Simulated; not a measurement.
# The two refractive indices of AgI

AgI in the hexagonal space group P6₃mc, a = 4.590 Å and c = 7.520 Å. The program computed the response with LDA, from independent transitions between the bands, on a mesh of 9 × 9 × 5 k-points with the bands interpolated in between.

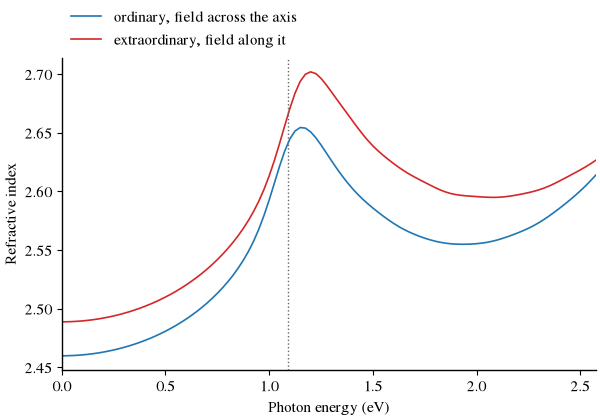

In this calculation the crystal is optically positive below the gap: light polarised along the optic axis sees the higher index, and the difference far below the gap is 0.029. At 1.0 eV, just below the smallest vertical gap of 1.09 eV, it is 0.021. The dotted line marks that gap. The run leaves out local fields, which act differently on the two directions, so the difference may come out otherwise with them.

Excitons, which would raise the index near the gap, are left out. Two errors of the gap work against each other: LDA as a rule makes it too small, and leaving out spin–orbit coupling, which is sizeable for I, as a rule makes it too large.

Cost of the run (SCF, optical response and bands, LDA, AgI, 4 atoms, k-mesh 6×6×3, cutoff 420 eV, dense mesh 9×9×5): 97 s of wall time on 4 threads of Arm Neoverse V1, shared host.
